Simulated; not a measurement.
**Field-gradient calculation, with input and output: WC**

- system: WC (P-6m2, 2 atoms in the cell)
- method: DFT, PBE, plane waves, PAW, spin-polarised

The structure derives from an entry of the Crystallography Open Database. Figures and captions count atoms from 1; the log counts them from 0 in places.

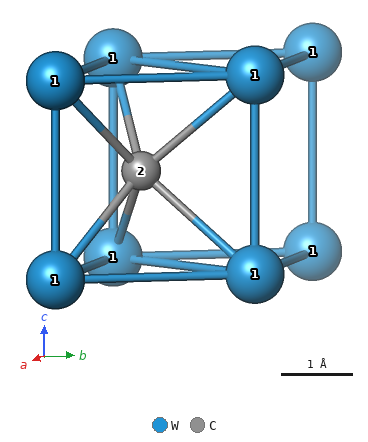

**Figure 1.** The input geometry (ball-and-stick view of the cell of the calculation, seen slightly off an axis; atoms are numbered from 1 in the order of the input).

Results in brief

| quantity | value |
| --- | --- |
| outcome | converged |
| space group (tolerance 0.01 Å) | P-6m2 (187) |
| electrons treated | 18 |
| free energy | −10635.8625 eV |
| Fermi energy | 20.786 eV |
| net moment of the cell | 0.00 μB |
| integrated absolute moment | 0.00 μB |
| pressure | 9.24 GPa |
| field gradient V_zz (10²¹ V/m²) | W −13.45, C 0.0685 |
| largest force (length of the vector) | under 0.001 eV/Å |
| hardware | 1 thread of Intel Xeon (Granite Rapids), 64 GiB of memory available, shared host |
| wall time | 11 s |
| peak memory | 0.55 GiB |

Notes

Settings chosen away from the usual ones: basis.ecutwfc = "300 eV". These settings are looser than, or depart from, a standard set-up, so the numbers are not reference values for this system. The program warns: the cutoff is below the recommended one; the field gradients leave out spin–orbit coupling; some starting moments were not kept. Spin–orbit coupling is left out, which matters for W.

The input
```yaml
crystal:
  lattice:
    - [2.8982, 0.0, 0.0]
    - [-1.4491, 2.5099148252, 0.0]
    - [0.0, 0.0, 2.8314]
  atoms:
    - { symbol: W, position: [0.0, 0.0, 0.0], spin: 2.0 }
    - { symbol: C, position: [0.6666666667, 0.3333333333, 0.5] }
magnetization:
  spin_polarized: true
kpoints:
  mp_grid: { grid: [18, 18, 16] }
scf:
  occupations: { method: fermi_dirac, width: 0.05 }
hamiltonian:
  xc: pbe
  pseudopotentials: { kind: paw }
output:
  forces: true
  stress: true
  populations: true
  efg: { contact_densities: true }
basis:
  ecutwfc: "300 eV"
```

Command:
```bash
dft run input.yaml --threads 1 --pin off --max-ram 3072MiB --backend cpu --events-out ev --progress --plain --runs-dir out
```

Log
```
Warning: basis.ecutwfc = 300 eV is below the records' recommended 420 eV, and the density's cutoff is lower with it unless basis.ecutrho_ratio is high enough to keep the records' density cutoff: compare with a run at a higher cutoff
W: output.efg is read without spin–orbit coupling, which moves field gradients at and beside such atoms by some per cent and up to a factor of two; PAW files take it under magnetization.noncollinear and magnetization.spin_orbit
Engine: dft, x86_64-unknown-linux-gnu
Pseudopotentials: kind: paw
Pseudopotential: W, paw, valence charge 14, recommended cutoff 420 eV (normal), W.paw
Pseudopotential: C, paw, valence charge 4, recommended cutoff 420 eV (normal), C.paw
Functional definition: PBE
  parameter kappa = 0.804
  parameter beta = 0.06672455060314922
  exchange = pbe_x(kappa = kappa, mu = beta*pi^2/3)
  correlation = pbe_c(beta = beta)
Crystal: 2 atoms, lattice volume = 20.596 Å³
Basis set: ecut = 300 eV, 229 PW (Γ), exchange–correlation on 36×36×32 points (8 copies of the dense FFT grid, shifted against one another)
Bands: 14, of which v1, the nominal top of the filled ones, is band 9 counted from 1 (8 counted from 0)
Symmetry: 12 space group operations
Space group: P-6m2 (ITA 187), of the structure as read, at distance tolerance 2.7e-5 Å
Magnetic group: BNS 187.209 (UNI 1439), of the structure as read, at distance tolerance 2.7e-5 Å
k-points: 333 of 5184 (time reversal used)
Non-local potential: W, projectors of the file, l = 0: 3, l = 1: 2, l = 2: 2, l = 3: 1
Non-local potential: C, projectors of the file, l = 0: 2, l = 1: 2, l = 2: 1
PAW form: soft (Blöchl's): semilocal exchange-correlation on the pseudo side does not see the compensation charge
PAW one-centre angular grid: W, 590 points (default); XC on 64 Gauss nodes
PAW one-centre angular grid: C, 110 points (default); XC on 64 Gauss nodes
Initial density: superposition of atomic densities (chi_scale 0.1, normalization cell)
Starting moments: Σ|m| = 2 μB on 1 of 2 sites
Initial wavefunctions: pseudopotential atomic-orbital guess
Functional: x = pbe(κ = 0.804, μ = 0.2195149727645171), c = pbe(β = 0.06672455060314922)
SCF iter   1: F=—  HF=-10637.555645 eV  |F-HF|=—  |Δ(HF+E_count)|=         —  Δρ=1.10e-1 (↑1.10e-1 ↓6.99e-2)  dr2=5.05e0  dr2_m=7.52e-1  M=0.044 μB ∫|m|=0.131 μB  β_m=0.30  ethr=3.10e-3  ⟨swp⟩=5.3  Hψ=43479  notcnv=0
Mixer restart at iter 1: flushing history
preconditioner: auto → none  [metal: Δε(μ)=0.048 eV  Ē_g=11.942 eV  σ=0.050 eV  W_gap=0.23  n_scr=8 (ndim 8)  ℏωp=25.9 eV  f_vac=0.000  D(μ)=0.23/eV (n_scr^D=0)  sad-step TF]
SCF iter   2: F=—  HF=-10636.495168 eV  |F-HF|=—  |Δ(HF+E_count)|=    1.06e0  Δρ=7.41e-2 (↑7.41e-2 ↓4.52e-2)  dr2=1.96e0  dr2_m=3.73e-1  M=0.034 μB ∫|m|=0.103 μB  β_m=0.56  ethr=3.10e-3  ⟨swp⟩=2.0  Hψ=17520  notcnv=0  defer=531
SCF iter   3: F=—  HF=-10635.772588 eV  |F-HF|=—  |Δ(HF+E_count)|=   7.23e-1  Δρ=8.93e-3 (↑7.63e-3 ↓8.93e-3)  dr2=1.32e-2  dr2_m=7.00e-3  M=0.008 μB ∫|m|=0.033 μB  β_m=0.72  ethr=3.10e-3  ⟨swp⟩=2.7  Hψ=17441  notcnv=0  defer=531
SCF iter   4: F=—  HF=-10635.859179 eV  |F-HF|=—  |Δ(HF+E_count)|=   8.66e-2  Δρ=2.24e-3 (↑1.24e-3 ↓2.24e-3)  dr2=8.82e-4  dr2_m=3.48e-4  M=0.002 μB ∫|m|=0.012 μB  β_m=0.75  ethr=7.34e-5  ⟨swp⟩=2.1  Hψ=22044  notcnv=0  defer=531
SCF iter   5: F=—  HF=-10635.862452 eV  |F-HF|=—  |Δ(HF+E_count)|=   3.27e-3  Δρ=4.93e-4 (↑3.53e-4 ↓4.93e-4)  dr2=2.02e-5  dr2_m=2.83e-5  M=0.000 μB ∫|m|=0.005 μB  β_m=0.85  ethr=4.90e-6  ⟨swp⟩=2.0  Hψ=12478  notcnv=0  defer=531
SCF iter   6: F=—  HF=-10635.862531 eV  |F-HF|=—  |Δ(HF+E_count)|=   7.88e-5  Δρ=1.32e-4 (↑1.32e-4 ↓6.26e-5)  dr2=1.79e-6  dr2_m=1.50e-6  M=0.000 μB ∫|m|=0.001 μB  β_m=0.92  ethr=1.12e-7  ⟨swp⟩=2.3  Hψ=14909  notcnv=0  defer=531
SCF iter   7: F=—  HF=-10635.862533 eV  |F-HF|=—  |Δ(HF+E_count)|=   1.85e-6  Δρ=2.62e-5 (↑2.49e-5 ↓2.62e-5)  dr2=3.56e-8  dr2_m=1.16e-7  M=0.000 μB ∫|m|=0.000 μB  β_m=0.96  ethr=9.97e-9  ⟨swp⟩=2.4  Hψ=13548  notcnv=0  defer=531
SCF iter   8: F=—  HF=-10635.862533 eV  |F-HF|=—  |Δ(HF+E_count)|=   1.02e-7  Δρ=4.82e-6 (↑4.82e-6 ↓2.52e-6)  dr2=8.72e-9  dr2_m=1.19e-9  M=-0.000 μB ∫|m|=0.000 μB  β_m=0.91  ethr=1.98e-10  ⟨swp⟩=2.0  Hψ=14758  notcnv=0  defer=531
SCF iter   9: F=—  HF=-10635.862533 eV  |F-HF|=—  |Δ(HF+E_count)|=   1.79e-9  Δρ=1.05e-6 (↑1.05e-6 ↓8.93e-7)  dr2=8.51e-10  dr2_m=4.60e-11  M=-0.000 μB ∫|m|=0.000 μB  β_m=0.86  ethr=4.85e-11  ⟨swp⟩=2.7  Hψ=14673  notcnv=0  defer=531
SCF iter  10: F=-10635.862533 eV  HF=-10635.862533 eV  |F-HF|=7.28e-12  |Δ(HF+E_count)|=  2.55e-10  Δρ=1.52e-7 (↑1.43e-7 ↓1.52e-7)  dr2=6.97e-12  dr2_m=2.79e-12  M=-0.000 μB ∫|m|=0.000 μB  ethr=4.73e-12  ⟨swp⟩=5.4  Hψ=32906  notcnv=0
SCF 1 converged in 10 iterations: F = -10635.862533 eV  dr2 = 6.97e-12
  greatest PAW one-centre occupation: 0.999 electrons in one spin orbital (limit 2), on the W atom at site 0 (counted from 0), in its partial waves of l = 0
```

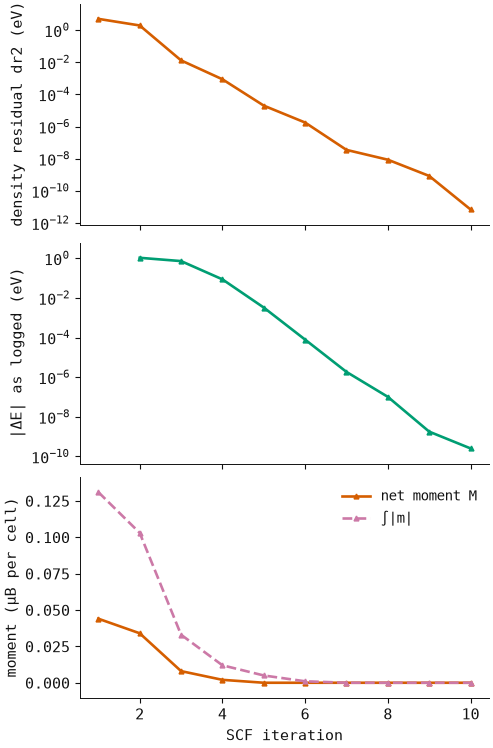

**Figure 2.** Convergence of the self-consistent field: density residual dr2, size of the energy change and magnetic moment against the SCF iteration. The residual falls at every step. The net moment stays at 0.0 μB per cell, and ∫|m| falls to zero.

```
WARN: the starting moments were not kept: the SCF closed with an absolute magnetisation of 1.1e-6 μB, where they sum to 2 μB in size (1 site). That is at most 0.1 of that sum. Measured as dr2_m measures the in/out step, that magnetisation stands 2.7e-13 eV from none, at or under the dr2_threshold of 1.0e-7 eV: it is no larger than a step whose dr2_m would equal this threshold. The system may hold no moment; this SCF shows only that its start led to no more than that. To try another start: raise the starting moments (crystal.atoms[].spin, magnetization.per_species, magnetization.initial_magnetization, or on a non-collinear deck that types none of these the spinor_matrix: blocks that start its atoms; where the total moment is fixed, keep their sum and leave initial_magnetization as it is; typed ones take the place of any that the run laid by itself, positive ones on a crystal's lanthanoids without a Hubbard term where scf.initial_density.shell_occupations: [] is typed) or, if the notice of its spin-set hold's release reads "site moments contracting" or "site moments show no strong build", lengthen the hold (scf.mixing.spin_hold: { on: { confirm: 4 } }). Each may lead to a state that holds a moment. A second SCF, from the converged charge density, with the starting moments and any scf.initial_density.shell_occupations laid on it anew, would have followed, and was not run: the deck does not ask for one (magnetization.retry_lost_moments is false, the default). To let it run, set magnetization.retry_lost_moments: true and run the deck again, where that key's refused combinations let it; where memory then withholds it, that run's warning says so.
SCF converged after 10 iterations
Magnetization: -0.0000 μB (9.0000 up, 9.0000 down)
Absolute magnetization: 0.0000 μB (∫|ρ↑−ρ↓|, with the PAW one-centre terms)
Spin contamination: 0.0000 ħ² per cell (⟨S²⟩ above its minimum at these occupations)
Per-site moments (μB) at R_I (Å): [(1.7080218097796404e-8, 0.9041244317424953), (-1.3949244436664783e-7, 0.9041244317424953)]
Free energy (F): -10635.862533 eV
Harris-Foulkes:  -10635.862533 eV  (|F-HF|=7.28e-12)
Internal energy: -10635.860112 eV  (E = F + TS)
E sigma→0 (E₀):  -10635.861323 eV
Entropy (-TS):   -0.002421 eV (-1.210 meV/atom)
Fermi energy:    20.785687 eV
--- Per-component energies (eV) ---
  E_band       = -55.459962
  E_kinetic    = 543.214556
  E_local      = -658.380705  (includes V_loc(G=0)·N_el)
  E_nonlocal   = 24.453941
  E_hartree    = 233.472550
  E_xc         = -317.006633
  E_vxc        = -301.057645  (∫ρ·V_xc dr)
  E_paw        = -8660.795360  (= ΣΔE_a)
  E_vpaw       = -130.634907  (= ΣTr[D̂ρ^β])
  E_aug_tail   = -0.000254  (compensation charges beyond the density's cutoff)
  E_ewald      = -1800.818208
  E_smearing   = -0.002421  (= −TS)
  E_closure    = 0.000000  (closes the sum)
  Σ components = -10635.862533   (vs F -10635.862533, Δ=0.00e0)
--- Forces (eV/Å), atoms counted from 1 ---
  atom   1  W     -0.00000000     0.00000000     0.00000000
  atom   2  C     -0.00000000     0.00000000     0.00000000
  max |Σ_I F_I| component: 6.48e-16 eV/Å
--- Stress (GPa, compression-positive) ---
        9.327514       0.000000      -0.000000
        0.000000       9.327514       0.000000
       -0.000000       0.000000       9.068548
  P = ⅓ Tr σ = 9.2412 GPa (92.412 kbar)
--- PAW observables at the nuclei: V_zz in 10²¹ V/m², potentials from the cell's mean, atoms counted from 1 ---
  atom   1  W  V_zz =   -13.454431   η = 0.0000   by run symmetry: allowed
            electrostatic potential = -14818.369601 V   contact ρ = 8822028.513317 e/Å³   contact ρ_s (e/Å³): all electrons -0.000001, valence -0.000004
  atom   2  C  V_zz =    +0.068549   η = 0.0000   by run symmetry: allowed
            electrostatic potential = -431.873828 V   contact ρ = 868.261907 e/Å³   contact ρ_s (e/Å³): all electrons -0.000001, valence -0.000002
--- Band table (eV; the first three rows and the last of 666) ---
  k-point 0 ↑: bands = ["-53.1745", "-17.1795", "-17.0677", "-17.0677", "6.2487", "16.4186", "17.4171", "17.4171", "20.8759", "24.0380", "24.0380", "26.4605", "26.4605", "27.1886"]
  k-point 1 ↑: bands = ["-53.1729", "-17.2103", "-17.0650", "-17.0650", "6.3457", "16.3738", "17.4611", "17.4611", "20.8489", "23.6869", "23.6869", "26.6781", "26.6781", "27.2661"]
  k-point 2 ↑: bands = ["-53.1683", "-17.2956", "-17.0574", "-17.0574", "6.6296", "16.1902", "17.5898", "17.5898", "20.8827", "22.9471", "22.9471", "26.9908", "26.9908", "27.4827"]
  k-point 332 ↓: bands = ["-53.0656", "-17.7397", "-17.5832", "-17.5299", "9.7413", "13.4885", "15.3453", "19.1651", "20.1141", "25.2177", "27.2171", "28.4478", "29.9951", "30.9620"]
--- Löwdin populations: 2 sites ---
  site symbol       q [e]    m [muB]
     0      W     13.1956    -0.0000
     1      C      4.7244    -0.0000
  spilling = 0.004444 (of n_electrons = 18.000000)
```
